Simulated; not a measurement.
# Quasiparticle gap of CsCu2I3 (Cmcm), part 2 of 2

Aim: the quasiparticle gap of CsCu2I3 (Cmcm), starting from r2SCAN.

r2SCAN, then G0W0 on it, plane waves, PAW. Known limits of the many-body steps: not at the basis limit; d shell near the gap, gap tends to lie low; no spin-orbit coupling; coarse k mesh.

So far. Step 2 (The r2SCAN band structure): The gap is direct, at Γ. Step 3 (One-shot GW): The gap on the mesh goes from 2.50 eV to 3.35 eV, a correction of +0.86 eV. Between the two edge states, bare exchange in place of the xc potential would open the gap by 9.65 eV, and correlation takes back 8.79 eV.

In doubt: one-shot GW on d or f shells is unsure (step 3), so the values of those runs are not to be relied on.

## Step 3: One-shot GW (continued)

Level of this step: G0W0 on r2SCAN, plane waves, PAW.

Limits: finite bands, cutoff and mesh; d shell near the gap, gap tends to lie low; no spin-orbit coupling; coarse k mesh. v1 is the top filled band, c1 the lowest empty one. The levels before and after the correction (eV, zero at the valence-band top of each column):

```
           conduction bottom  valence top
Kohn-Sham               2.50         0.00
     G0W0               3.35         0.00
```

```csv
,level,occupation,energy (eV)
Kohn-Sham,Γ v4,2,-0.664
Kohn-Sham,Γ v3,2,-0.212
Kohn-Sham,Γ v2,2,-0.187
Kohn-Sham,Γ v1,2,0.000
Kohn-Sham,Γ c1,0,2.496
Kohn-Sham,Γ c2,0,3.322
Kohn-Sham,Γ c3,0,3.416
Kohn-Sham,Γ c4,0,3.434
G0W0,Γ v4,2,-0.716
G0W0,Γ v3,2,-0.265
G0W0,Γ v2,2,-0.197
G0W0,Γ v1,2,0.000
G0W0,Γ c1,0,3.354
G0W0,Γ c2,0,4.216
G0W0,Γ c3,0,4.524
G0W0,Γ c4,0,4.654
```

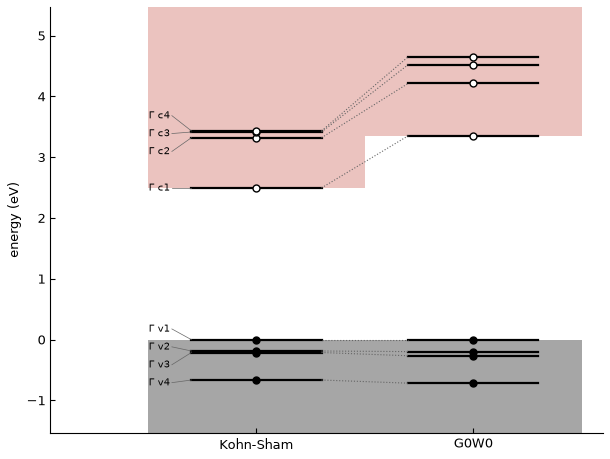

Levels before and after the correction. Shaded: valence and conduction bands. Filled marks are occupied levels, open marks empty ones.

The parts of the quasiparticle energy at the two band edges (eV; QP = start + Σx + Σc − Vxc):

```
 run               edge  start      Σx     Σc     Vxc     Z    QP
G0W0        valence top   6.24  -34.91   5.19  -29.15  0.74  5.68
G0W0  conduction bottom   8.74   -6.80  -3.60  -10.69  0.82  9.03
```

## Step 4: Spin-orbit coupling

Spin-orbit coupling can split or shift the edges; a non-collinear run measures by how much.

This step: DFT, r2SCAN with spin-orbit coupling, plane waves, PAW.

Contents of input.yaml:

```yaml
crystal:
  lattice:
    - [5.27395, -6.58625, 0.0]
    - [5.27395, 6.58625, 0.0]
    - [0.0, 0.0, 6.09718]
  atoms:
    - { symbol: Cs, position: [0.3278, 0.6722, 0.25] }
    - { symbol: Cs, position: [0.6722, 0.3278, 0.75] }
    - { symbol: Cu, position: [0.851, 0.851, 0.0] }
    - { symbol: Cu, position: [0.149, 0.149, 0.5] }
    - { symbol: Cu, position: [0.149, 0.149, 0.0] }
    - { symbol: Cu, position: [0.851, 0.851, 0.5] }
    - { symbol: I, position: [0.8796, 0.1204, 0.25] }
    - { symbol: I, position: [0.1204, 0.8796, 0.75] }
    - { symbol: I, position: [0.836, 0.598, 0.25] }
    - { symbol: I, position: [0.164, 0.402, 0.75] }
    - { symbol: I, position: [0.598, 0.836, 0.75] }
    - { symbol: I, position: [0.402, 0.164, 0.25] }
kpoints:
  mp_grid: { grid: [4, 4, 4] }
  band_path:
    path:
      - [0.0, 0.0, 0.0]
      - [-0.5, 0.5, 0.0]
      - [-0.41030077, 0.58969923, 0.0]
      - [0.41030077, 0.41030077, 0.0]
      - [0.0, 0.0, 0.5]
      - [0.41030077, 0.41030077, 0.5]
      - [-0.41030077, 0.58969923, 0.5]
      - [-0.5, 0.5, 0.5]
    npoints: 1
hamiltonian:
  xc: r2scan
scf:
  occupations: { method: fixed }
  n_extra_bands: 16
magnetization:
  noncollinear: true
  spin_orbit: true
output:
  eigenvalues: true
  forces: true
  stress: true
```

On the command line:

```
$ dft run input.yaml --threads 24 --pin off --max-ram 82944MiB --backend cuda --events-out ev --progress --plain --runs-dir out --devices 1 --max-vram 78GiB
```

Numbers of over 12 decimals in the logs are rounded to 6 here.

Output:

```text
[...]
GPUs: using 1 of 1 available (devices: 1).
[...]
non-collinear run that drives no moment, with spin-orbit: no starting moment large enough to seed its density (crystal.atoms[].spin), no starting occupations that ask for one, no magnetisation constraint and no magnetic field, so the semilocal B_xc is pinned to zero
[...]
Crystal: 12 atoms, lattice volume = 423.578 Å³
Basis set: ecut = 500 eV, 10765 PW (Γ), exchange–correlation on 256×256×180 points (64 copies of the dense FFT grid, shifted against one another)
Bands: 212, of which v1, the nominal top of the filled ones, is band 196 counted from 1 (195 counted from 0)
Symmetry: 8 space group operations + 8 with time reversal
[...]
k-points: 21 of 64
Projection manifold: j_resolved (fully-relativistic pseudo-atomic orbitals)
[...]
SCF iter   1: F=—  HF=-82975.544391 eV  |F-HF|=—  |Δ(HF+E_count)|=         —  Δρ=6.68e-2  dr2=2.15e1  dr2_τ=9.36e-3  dr2_m=0.00e0 (ungated)  ethr=3.10e-3  |M|=0.00e0 ∫|m|=0.00e0 μB  |m|>n=0.0e0 m-floor=0.0e0 τ_xc=0.0e0  β_m=0.30  ⟨swp⟩=10.0  Hψ=10076  notcnv=0  defer=248
[...]
spin=Noncollinear: Resta preconditioning applied to the charge; magnetization (m_x, m_y, m_z) channels mix plain (no charge-response kernel on spin).
SCF iter   2: F=—  HF=-82970.981736 eV  |F-HF|=—  |Δ(HF+E_count)|=    4.56e0  Δρ=2.20e-2  dr2=4.98e0  dr2_τ=1.25e-2  dr2_m=0.00e0 (ungated)  ethr=3.10e-3  |M|=0.00e0 ∫|m|=0.00e0 μB  |m|>n=0.0e0 m-floor=0.0e0 τ_xc=0.0e0  β_m=0.36  ⟨swp⟩=5.1  Hψ=6832  notcnv=0  defer=246
SCF iter   3: F=—  HF=-82969.625416 eV  |F-HF|=—  |Δ(HF+E_count)|=    1.36e0  Δρ=1.25e-2  dr2=1.66e0  dr2_τ=1.80e-3  dr2_m=0.00e0 (ungated)  ethr=2.54e-3  |M|=0.00e0 ∫|m|=0.00e0 μB  |m|>n=0.0e0 m-floor=0.0e0 τ_xc=0.0e0  β_m=0.46  ⟨swp⟩=6.2  Hψ=3593  notcnv=0  defer=244
[...]
SCF 1 converged in 11 iterations: F = -82969.187619 eV  dr2 = 1.87e-8
[...]
SCF converged after 11 iterations
[...]
```

It took 6.6 s on 1 × NVIDIA GB200 (shared by 2 runs) with 24 threads of Arm Neoverse V2, shared host; peak memory 2.3 GiB; 53 s of CPU time.

This step gave:

| Item | Value |
| --- | --- |
| pressure | -0.07275 GPa |
| gap | 2.407 eV |
| valence top at | Γ |
| conduction bottom at | Γ |
| least direct gap | 2.407 eV |

The gap stands −0.09 eV against r2SCAN.

With spin-orbit coupling the r2SCAN gap goes from 2.497 eV to 2.407 eV, a change of −0.090 eV, read at the same corners and edge points and on the mesh. Added to the G0W0 gap, 3.354 eV, it gives 3.264 eV.

## Step 5: What came out

| Property | Result |
| --- | --- |
| r2SCAN gap | 2.50 eV, direct |
| G0W0 gap on the mesh | 3.35 eV, from k = Γ to k = Γ |
| with the spin-orbit change | 3.26 eV |
| GW settings | 2×2×2 mesh, 961 empty bands, screening to 100 eV |
| known limits | not at the basis limit; d shell near the gap, gap tends to lie low; coarse k mesh |

**Reading.** G0W0 changes the gap by +0.86 eV, from 2.50 eV to 3.35 eV on the mesh: the valence edge shifts by −0.57 eV and the conduction edge by +0.29 eV on the run's own scale. Z is 0.74 and 0.82 at the edges, as usual for well-defined quasiparticles. The GW step took 14 s, about 2.9 times the 4.8 s of the r2SCAN step. The run is at finite bands, cutoff and mesh; with a second rung (545 bands and 60 eV gave 3.63 eV, 1059 bands and 100 eV 3.35 eV), a line in one over the bands estimates the limit at 3.06 eV on this mesh. The 2×2×2 mesh is coarse for this cell (its supercell is 12 Å along the shortest edge). The RPA ε∞ on it, from the r2SCAN start, is 3.81, 3.88 and 3.94; such meshes misread the long-range screening, most where the gap is narrow. A d shell, filled or nearly so, lies near the gap. One-shot GW converges very slowly in bands there, not always from below, and on a semilocal start the gap tends to come out low; starts rich in exact exchange can overshoot instead.

[Paths, hosts, dates, memory and timing lines, banners, echoed tables and standing remarks are left out of the program output.]

[Logs are printed without paths, hosts, clocks, repeated set-up lines and the standing remarks that a program may print on its own settings, such as how far it seeks lower states.]

[Runs of the session that timed out or met a known fault of the program may be left out.]

[Cells called generated may have been cut or substituted from an entry of the Crystallography Open Database or the Materials Project.]

[Hosts, paths, dates, database ids (printed as entryN), source tags and the programs' standing remarks are cut or masked in the printed files.]
